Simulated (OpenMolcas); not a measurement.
# Os⁶⁺ among point charges: CASSCF and CASPT2 levels and susceptibility

How does a field of 4 point charges split the states of Os⁶⁺, and what χT follows?

Method: state-averaged CASSCF and CASPT2, spin-orbit coupling by RASSI with atomic mean-field integrals. Code: OpenMolcas 26.06.

## Step 1: Starting point

```
Species                           : Os⁶⁺ (osmium, Z = 76, 70 electrons)
Basis                             : ANO-RCC-VDZP [7s6p4d2f1g], 68 functions
Scalar Hamiltonian                : DKH2, point nucleus
Inactive shells                   : 1s 2s 2p 3s 3p 3d 4s 4p 4d 4f 5s 5p
Active space                      : 2 electrons in 5 orbitals (5d)
Some configurations of this space : 5d²
Orbitals                          : optimised for each spin and parity, averaged over all roots
```

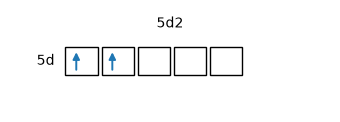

The shells outside the core, filled by Hund's rule for the drawing.

The ion sits among 4 point charges of -1.5 e arranged as a tetrahedron (Td), 2.27 Å from the ion.

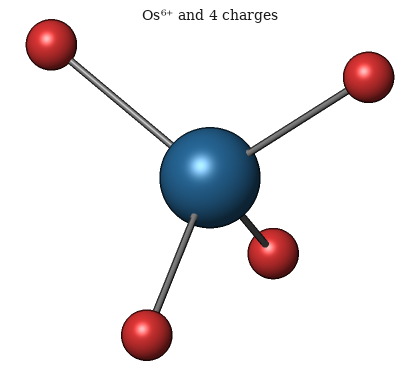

The ion and the point charges (red).

Each step is its own input file, run in one work folder so that later steps find the files of earlier ones. Labels, J, g values, rates, χT and fits are worked out afterwards by a script from the matrices that RASSI stores.

## Step 2: GATEWAY and SEWARD: basis and integrals

The input, a.inp:

```
&GATEWAY
Coord
1

Os 0.0 0.0 0.0
Basis=ANO-RCC-VDZP
Group=NoSym
NoMove
AngMom=0.0 0.0 0.0
AMFI
XField
4 Angstrom 0
1.310585 1.310585 1.310585 -1.500000
1.310585 -1.310585 -1.310585 -1.500000
-1.310585 1.310585 -1.310585 -1.500000
-1.310585 -1.310585 1.310585 -1.500000
&SEWARD
```

The run is started by

```console
$ OMP_NUM_THREADS=1 MOLCAS_MEM=1689 MOLCAS_PROJECT=a pymolcas a.inp > a.log
```

The log of the run:

```text
Basis set label: OS.ANO-RCC...7S6P4D2F1G.

      Electronic valence basis set:
      ------------------
      Associated Effective Charge  76.000000 au
      Associated Actual Charge     76.000000 au
      Nuclear Model: Point charge

      Shell  nPrim  nBasis  Cartesian Spherical Contaminant
         s      24       7        X
         p      21       6        X
         d      15       4                 X
         f      11       2                 X
         g       4       1                 X
                  Relativistic Douglas-Kroll-Hess integrals:
                    - DKH order of Hamiltonian: 2
                    - DKH order of Properties : 0
                  Atomic mean-field integrals
```

## Step 3: Reference wave functions, triplets, 10 roots

The input, a.inp:

```
&RASSCF
FileOrb=start.orb
Symmetry=1
Spin=3
nActEl=2 0 0
Inactive=34
Ras2=5
CIRoot=10 10 1
SDav=10
CIMx=300
Iter=120 100
PrWF=0.3
OrbListing=Nothing
MaxOrb=0
>>> COPY $Project.JobIph JOB001
```

start.orb holds the contracted functions of the basis, ordered by shell, or the orbitals of the step before.

The log of the run (excerpt; [...] marks lines left out):

```text
[...]
      Number of active orbitals                  5
[...]
      Spin quantum number                      1.0
[...]
      Active orbitals                            5
[...]
      Number of CSFs                            10
      Number of root(s) required                10
[...]
      Convergence after  8 iterations
[...]
      Natural orbitals and occupation numbers for root  1
      sym 1:   0.000000   0.000000   1.000000   0.000000   1.000000
      Natural orbitals and occupation numbers for root  2
      sym 1:  -0.000000   0.849799   0.849799   0.150201   0.150201
      Natural orbitals and occupation numbers for root  3
      sym 1:   0.875673  -0.000000   0.875673   0.124327   0.124327
::    RASSCF root number  1 Total energy: -17238.09469666
::    RASSCF root number  2 Total energy: -17238.08828601
::    RASSCF root number  3 Total energy: -17238.08828601
[...]
::    RASSCF root number  7 Total energy: -17238.08326958
::    RASSCF root number  8 Total energy: -17238.02329513
::    RASSCF root number  9 Total energy: -17238.02329513
::    RASSCF root number 10 Total energy: -17238.02329513
```

## Step 4: Reference wave functions, singlets, 15 roots

The input, a.inp:

```
&RASSCF
FileOrb=start.orb
Symmetry=1
Spin=1
nActEl=2 0 0
Inactive=34
Ras2=5
CIRoot=15 15 1
SDav=15
CIMx=300
Iter=120 100
PrWF=0.3
OrbListing=Nothing
MaxOrb=0
>>> COPY $Project.JobIph JOB002
```

The log of the run (excerpt; [...] marks lines left out):

```text
[...]
      Number of active orbitals                  5
[...]
      Spin quantum number                      0.0
[...]
      Active orbitals                            5
[...]
      Number of CSFs                            15
      Number of root(s) required                15
[...]
      Convergence after  7 iterations
[...]
      Natural orbitals and occupation numbers for root  1
      sym 1:   0.116546   0.051864   0.753844   0.753844   0.323902
      Natural orbitals and occupation numbers for root  2
      sym 1:   0.004306   0.276344   0.753844   0.753844   0.211662
      Natural orbitals and occupation numbers for root  3
      sym 1:   0.595707   0.000213   0.604985   0.394101   0.404994
::    RASSCF root number  1 Total energy: -17238.03414052
::    RASSCF root number  2 Total energy: -17238.03414052
::    RASSCF root number  3 Total energy: -17238.02945865
[...]
::    RASSCF root number 12 Total energy: -17237.99828602
::    RASSCF root number 13 Total energy: -17237.99828602
::    RASSCF root number 14 Total energy: -17237.99828602
::    RASSCF root number 15 Total energy: -17237.87097604
```

## Step 5: RASSI: spin-orbit coupling between the states

The input, a.inp:

```
&RASSI
NrOfJobIphs=2 10 15
1 2 3 4 5 6 7 8 9 10
1 2 3 4 5 6 7 8 9 10 11 12 13 14 15
IphNames
JOB001
JOB002
EJob
SpinOrbit
DIPRint=1.0
SOCoupling=1000.0
Subsets=2
Property=9
'ANGMOM' 1 'ANGMOM' 2 'ANGMOM' 3 'MLTPL  1' 1 'MLTPL  1' 2 'MLTPL  1' 3
'AMFI' 1 'AMFI' 2 'AMFI' 3
SOProperty=3
'ANGMOM' 1 'ANGMOM' 2 'ANGMOM' 3
```

The log of the run (excerpt; [...] marks lines left out):

```text
SPIN-FREE ENERGIES:
  (Shifted by EMIN (a.u.) =     -17238.0946966621)
 SF State       Relative EMIN(au)   Rel lowest level(eV)    D:o, cm**(-1)      L_eff
     1             0.0000000000        0.0000000000              0.0000         3.0
     2             0.0064106474        0.1744426026           1406.9745         3.0
     3             0.0064106474        0.1744426026           1406.9745         3.0
     4             0.0064106474        0.1744426026           1406.9745         3.0
     5             0.0114270804        0.3109466978           2507.9543         3.0
     6             0.0114270804        0.3109466978           2507.9543         3.0
     7             0.0114270804        0.3109466978           2507.9543         3.0
    11             0.0605561400        1.6478165163          13290.5365         2.1
    12             0.0605561400        1.6478165163          13290.5365         2.1
    13             0.0652380122        1.7752167486          14318.0887         2.0
[...]
Eigenvalues of complex Hamiltonian:
   -----------------------------------
  (Shifted by EMIN (a.u.) =     -17238.0946966621)
 SO State       Relative EMIN(au)   Rel lowest level(eV)    D:o, cm**(-1)     J-value
     1            -0.0563659978        0.0000000001              0.0000         1.7
     2            -0.0563659978        0.0000000001              0.0000         1.6
     3            -0.0563659978        0.0000000000              0.0000         1.5
     4            -0.0541415657        0.0605298801            488.2064         1.1
     5            -0.0541415657        0.0605298802            488.2064         2.0
     6            -0.0060019501        1.3704755540          11053.6308         2.4
     7            -0.0049736825        1.3984561419          11279.3095         2.4
     8            -0.0049736825        1.3984561417          11279.3095         2.4
     9            -0.0049736825        1.3984561418          11279.3095         2.4
    10            -0.0042339742        1.4185846301          11441.6567         2.8
    11            -0.0042339742        1.4185846300          11441.6567         2.0
[...]
```

These steps: 6.8 s of run time, 1 thread of Intel Xeon Platinum 8488C (Sapphire Rapids), shared host.

Spin-free states, with their symmetry labels:

```csv
state,degeneracy,E (cm-1),free-ion L (%)
3A2,1,0,F (100)
3T2,3,1407,F (100)
3T1,3,2508,F (100)
1E,2,13291,D (96)
1T2,3,14318,D (99)
3T1,3,15671,P (100)
1A1,1,19904,G (100)
1T1,3,20259,G (100)
1E,2,20741,G (96)
1T2,3,21160,G (99)
1A1,1,49101,S (100)
```

With spin-orbit coupling:

```csv
E (cm-1),Degeneracy,Label,2S+1
0.0,3,T2,3
488.2,2,E,3
11054,1,A2,3
11279,3,T2,3
11442,3,T1,3
18274,1,A1,3
19424,3,T2,3
20052,2,E,3
20262,3,T1,3
20764,1,A1,3
22452,2,E,3
22536,3,T2,3
25337,3,T1,3
34788,1,A1,1
34969,2,E,1
35012,3,T1,1
35491,3,T2,1
37511,2,E,3
37834,3,T2,3
65566,1,A1,1
```

Powder χT (cm³ K/mol): 0.10 at 2 K, 0.10 at 5 K, 0.10 at 10 K, 0.11 at 20 K, 0.13 at 50 K, 0.17 at 100 K, 0.21 at 150 K, 0.24 at 200 K, 0.26 at 250 K, 0.29 at 300 K.

A ligand-field fit to the states below 45000 cm-1 gives 10Dq = -1417 cm-1, B = 930 cm-1 and C = 3854 cm-1 (C/B = 4.15), with a deviation of 11 cm-1.

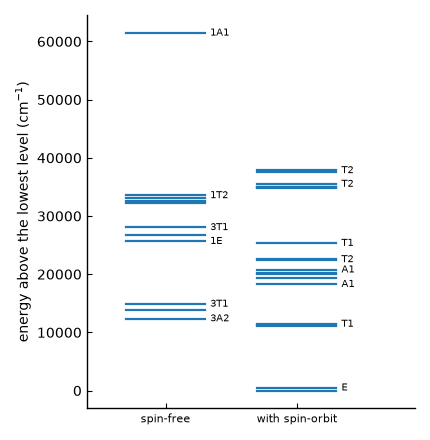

The states in the field without (left) and with (right) spin-orbit coupling.

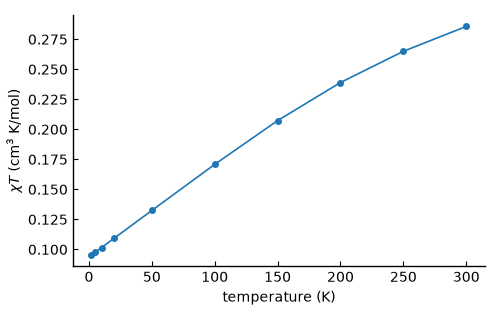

χT against temperature.

## Step 6: CASPT2: IPEA 0.25, imaginary shift 0.1 (closed shells correlated: 4f 5s 5p)

The input, a.inp:

```
>>> COPY JOB001 $Project.JobIph
&CASPT2
Multistate=10 1 2 3 4 5 6 7 8 9 10
NoMult
Frozen=23
IPEA=0.25
Imaginary=0.1
MaxIter=60
WThr=0.0 0.3 0.05
PrWF=0.5
NoMix
>>> COPY JOB002 $Project.JobIph
&CASPT2
Multistate=15 1 2 3 4 5 6 7 8 9 10 11 12 13 14 15
NoMult
Frozen=23
IPEA=0.25
Imaginary=0.1
MaxIter=60
WThr=0.0 0.3 0.05
PrWF=0.5
NoMix
```

The log of the run:

```text
Orbital specifications:
      -----------------------

      Symmetry species                           1
                                                 a
      Frozen orbitals                           23
      Inactive orbitals                         11
      Active orbitals                            5
      Secondary orbitals                        29
      Deleted orbitals                           0
      Number of basis functions                 68
Type of calculation                        SS-CASPT2
      Fock operator                              state-specific
      IPEA shift                                 0.25
      Real shift                                 0.00
      Imaginary shift                            0.10
      The input orbitals will be transformed to quasi-canonical
Reference energy:      -17238.0946966621
      E2 (Non-variational):      -0.6198498930
      Shift correction:          -0.0000692855
      E2 (Variational):          -0.6199191785
      Total energy:          -17238.7146158406
      Residual norm:              0.0000000698
      Reference weight:           0.94654
      Contributions to the CASPT2 correlation energy
      Active & Virtual Only:         -0.0022649675
      One Inactive Excited:          -0.0846375061
      Two Inactive Excited:          -0.5329474194
Reference energy:      -17238.0882860147
      E2 (Non-variational):      -0.6211642912
      Shift correction:          -0.0000705761
      E2 (Variational):          -0.6212348673
      Total energy:          -17238.7095208820
      Residual norm:              0.0000001038
      Reference weight:           0.94613
      Contributions to the CASPT2 correlation energy
      Active & Virtual Only:         -0.0024203320
      One Inactive Excited:          -0.0853982193
      Two Inactive Excited:          -0.5333457400
::    CASPT2 Root  1     Total energy: -17238.71461584
::    CASPT2 Root  2     Total energy: -17238.70952088
::    CASPT2 Root  3     Total energy: -17238.70932323
::    CASPT2 Root  4     Total energy: -17238.70855534
::    CASPT2 Root  5     Total energy: -17238.70466442
::    CASPT2 Root  6     Total energy: -17238.70436368
::    CASPT2 Root  7     Total energy: -17238.70447890
::    CASPT2 Root  8     Total energy: -17238.65181491
::    CASPT2 Root  9     Total energy: -17238.65176650
::    CASPT2 Root 10     Total energy: -17238.65198871
Orbital specifications:
      -----------------------

      Symmetry species                           1
                                                 a
      Frozen orbitals                           23
      Inactive orbitals                         11
      Active orbitals                            5
      Secondary orbitals                        29
      Deleted orbitals                           0
      Number of basis functions                 68
Type of calculation                        SS-CASPT2
      Fock operator                              state-specific
      IPEA shift                                 0.25
      Real shift                                 0.00
      Imaginary shift                            0.10
      The input orbitals will be transformed to quasi-canonical
Reference energy:      -17238.0341405221
      E2 (Non-variational):      -0.6290579737
      Shift correction:          -0.0001124253
      E2 (Variational):          -0.6291703991
      Total energy:          -17238.6633109211
      Residual norm:              0.0000002052
      Reference weight:           0.94249
      Contributions to the CASPT2 correlation energy
      Active & Virtual Only:         -0.0078926965
      One Inactive Excited:          -0.0831245178
      Two Inactive Excited:          -0.5380407593
Reference energy:      -17238.0341405221
      E2 (Non-variational):      -0.6291124094
      Shift correction:          -0.0001124723
      E2 (Variational):          -0.6292248817
      Total energy:          -17238.6633654037
      Residual norm:              0.0000002051
      Reference weight:           0.94248
      Contributions to the CASPT2 correlation energy
      Active & Virtual Only:         -0.0078926801
      One Inactive Excited:          -0.0831252847
      Two Inactive Excited:          -0.5380944445
::    CASPT2 Root  1     Total energy: -17238.66331092
::    CASPT2 Root  2     Total energy: -17238.66336540
::    CASPT2 Root  3     Total energy: -17238.65951747
::    CASPT2 Root  4     Total energy: -17238.65952580
::    CASPT2 Root  5     Total energy: -17238.65941711
::    CASPT2 Root  6     Total energy: -17238.63164750
::    CASPT2 Root  7     Total energy: -17238.62964516
::    CASPT2 Root  8     Total energy: -17238.62823336
::    CASPT2 Root  9     Total energy: -17238.62964450
::    CASPT2 Root 10     Total energy: -17238.62726088
::    CASPT2 Root 11     Total energy: -17238.62727391
::    CASPT2 Root 12     Total energy: -17238.62539008
::    CASPT2 Root 13     Total energy: -17238.62550678
::    CASPT2 Root 14     Total energy: -17238.62572762
::    CASPT2 Root 15     Total energy: -17238.51159500
```

Time for this run: 7.8 s (1 thread of Intel Xeon Platinum 8488C (Sapphire Rapids), shared host).

SS-CASPT2: lowest energy less the reference's lowest, -0.6199 hartree; reference weights 0.941 to 0.947.

Spin-free states, with their symmetry labels:

```csv
state,degeneracy,E (cm-1),free-ion L (%)
3A2,1,0,F (100)
3T2,3,1203,F (100)
3T1,3,2220,F (100)
1E,2,11254,D (96)
1T2,3,12099,D (99)
3T1,3,13774,P (100)
1A1,1,18209,G (100)
1T1,3,18752,G (100)
1E,2,19171,G (96)
1T2,3,19550,G (99)
1A1,1,44558,S (100)
```

With spin-orbit coupling:

| E (cm-1) | Degeneracy | Label | 2S+1 |
| --- | --- | --- | --- |
| 0 | 3 | T2 | 3 |
| 400 | 2 | E | 3 |
| 11250 | 1 | A2 | 3 |
| 11490 | 3 | T2 | 3 |
| 11610 | 3 | T1 | 3 |
| 16640 | 1 | A1 | 3 |
| 19470 | 3 | T2 | 3 |
| 19980 | 2 | E | 3 |
| 20180 | 3 | T1 | 3 |
| 20510 | 1 | A1 | 3 |
| 21060 | 3 | T2 | 3 |
| 21070 | 2 | E | 3 |
| 23850 | 3 | T1 | 3 |
| 33760 | 1 | A1 | 1 |
| 33910 | 2 | E | 1 |
| 34120 | 3 | T1 | 1 |
| 34450 | 3 | T2 | 1 |
| 36120 | 2 | E | 1 |
| 36280 | 3 | T2 | 3 |
| 61670 | 1 | A1 | 1 |

Powder χT (cm³ K/mol): 0.10 at 2 K, 0.10 at 5 K, 0.11 at 10 K, 0.12 at 20 K, 0.15 at 50 K, 0.19 at 100 K, 0.23 at 150 K, 0.27 at 200 K, 0.29 at 250 K, 0.31 at 300 K.

## Step 7: The methods side by side

A. CASSCF
B. SS-CASPT2, IPEA 0.25, imaginary shift 0.1 (closed shells correlated: 4f 5s 5p)

```csv
method,ground state,first state of that spin (cm-1),first gap with spin-orbit (cm-1),χT at 300 K
A,3A2,3T2 1407,488.2,0.29
B,3A2,3T2 1203,405.0,0.31
```

## Step 8: Results

| quantity | value |
| --- | --- |
| method | SS-CASPT2, IPEA 0.25, imaginary shift 0.1 (closed shells correlated: 4f 5s 5p) |
| spin-free ground state | 3A2, 1-fold in its orbital part |
| first state of the same spin within the active space | 3T2 at 1200 cm⁻¹ |
| lowest level | 3-fold T2 |
| next level | 405.0 cm⁻¹ |
| χT at 300 K | 0.31 cm³ K/mol |
| effective moment at 300 K | 1.58 μB |

Cost by method:

```csv
method,time of its own steps,time with the reference
A. CASSCF,6.8 s,6.8 s
"B. SS-CASPT2, IPEA 0.25, imaginary shift 0.1, +4f 5s 5p",7.8 s,15 s
```

Times are of one thread on a shared host.

What this shows: The spin-free ground state (3A2) comes to 100 % from free-ion F terms and keeps the highest spin of the shell. χT at 300 K is 0.31, against 1.00 cm³ K/mol for the spin alone, so spin-orbit coupling lowers it. CASPT2 does not keep the components of a term degenerate, and the means are used. The field of point charges can differ much from that of real complexes. Point charges carry no covalency, so the field is a model and not that of real ligands.
